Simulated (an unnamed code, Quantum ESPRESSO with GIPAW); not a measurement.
# Does the Si–O–Si angle set the 17O |C_Q|?

All values are calculated: GIPAW with PBEsol, plane-wave PAW files from pslibrary 1.0.0 recipes, without spin-orbit coupling (Quantum ESPRESSO with GIPAW, a patched development version); field gradients by the unnamed code, PAW set soft_1.

Some cells are computed entries of the Materials Project and may be hypothetical forms.

The usual account: As the bridge straightens, the oxygen p orbital along it is emptied more than those across it, and the gradient grows. The table holds 13 sites of 6 crystals, from the Crystallography Open Database or the Materials Project.

```
crystal  space group            surroundings  Si–O–Si angle (°)  17O |C_Q| (MHz)
   SiO2         Ccce  bridging Si-O-Si, 128°              128.3             6.10
   SiO2        I-4m2  bridging Si-O-Si, 131°              131.1             5.43
   SiO2        I-4m2  bridging Si-O-Si, 131°              131.4             5.38
   SiO2         Pccn  bridging Si-O-Si, 134°              134.2             5.49
   SiO2         Ia-3  bridging Si-O-Si, 135°              135.1             5.79
   SiO2       P3_221  bridging Si-O-Si, 142°              141.6             5.83
   SiO2        I-4m2  bridging Si-O-Si, 153°              152.7             6.12
   SiO2         Pnnm  bridging Si-O-Si, 155°              154.5             6.16
   SiO2         Pccn  bridging Si-O-Si, 167°              167.3             6.41
   SiO2         Ccce  bridging Si-O-Si, 178°              178.4             7.15
   SiO2         Pccn  bridging Si-O-Si, 180°              180.0             6.51
   SiO2         Ia-3  bridging Si-O-Si, 180°              180.0             6.25
   SiO2         Ccce  bridging Si-O-Si, 180°              180.0             6.93
```

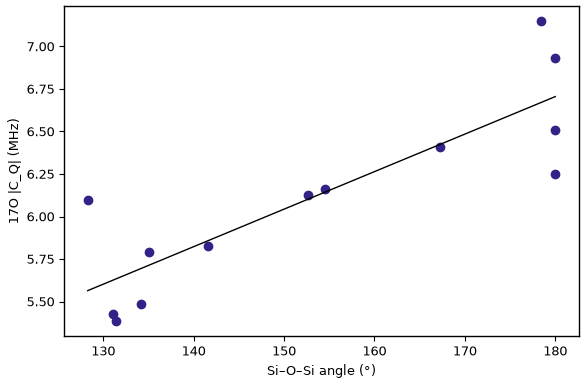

17O |C_Q| against the Si–O–Si angle, with the least-squares line.

Q: Fit a line, judge it, and use it on two more sites.

```
crystal  space group            surroundings  Si–O–Si angle (°)
   SiO2         Pnnm  bridging Si-O-Si, 141°              140.8
   SiO2         Pnnm  bridging Si-O-Si, 149°              149.1
```

Least squares gives y = 2.734 + 0.0221 x, with r = 0.86 and a scatter of 0.27 MHz r.m.s. over a range of 1.76. The sign is the one that the account expects, and the rule is loose on these points. Farthest from the line is SiO2 (bridging Si-O-Si, 128°), by +0.53.

```
              crystal  from the line  calculated   miss
SiO2, Pnnm, x = 140.8           5.84        5.83  -0.01
SiO2, Pnnm, x = 149.1           6.02        6.03  +0.01
```

Both lie within twice the scatter. The plain mean of the fitted values, 6.12, would have missed by +0.29 and +0.09, so the line did better. These are static structures at 0 K.

Measured cost of this study's runs, whether or not they are used above (PBEsol, SiO2), on shared hosts:

| program | run | atoms | k-mesh | cutoff | hardware | runs | wall time |
| --- | --- | --- | --- | --- | --- | --- | --- |
| unnamed code | SCF and fields at the nuclei | 15 | 4×4×4 | 420 eV | 4 threads of Arm Neoverse V1 | 1 | 5.6 s |
| unnamed code | SCF and fields at the nuclei | 24 | 4×2×2 to 3×3×3 | 420 eV | 4 threads of Arm Neoverse V1 | 4 | 2.2 to 9.6 s each |
| unnamed code | SCF and fields at the nuclei | 9 | 4×4×3 | 420 eV | 4 threads of Arm Neoverse V1 | 1 | 2 s |

Each time is that of one step. Some steps read the files of earlier runs, which need not all be listed here.

[Logs are printed without paths, hosts, clocks, repeated set-up lines and the standing remarks that a program may print on its own settings, such as how far it seeks lower states.]

[Hosts, paths, dates, database ids (printed as entryN), source tags and the programs' standing remarks are cut or masked in the printed files.]

[This study's Quantum ESPRESSO runs used a patched development version (8.0dev).]
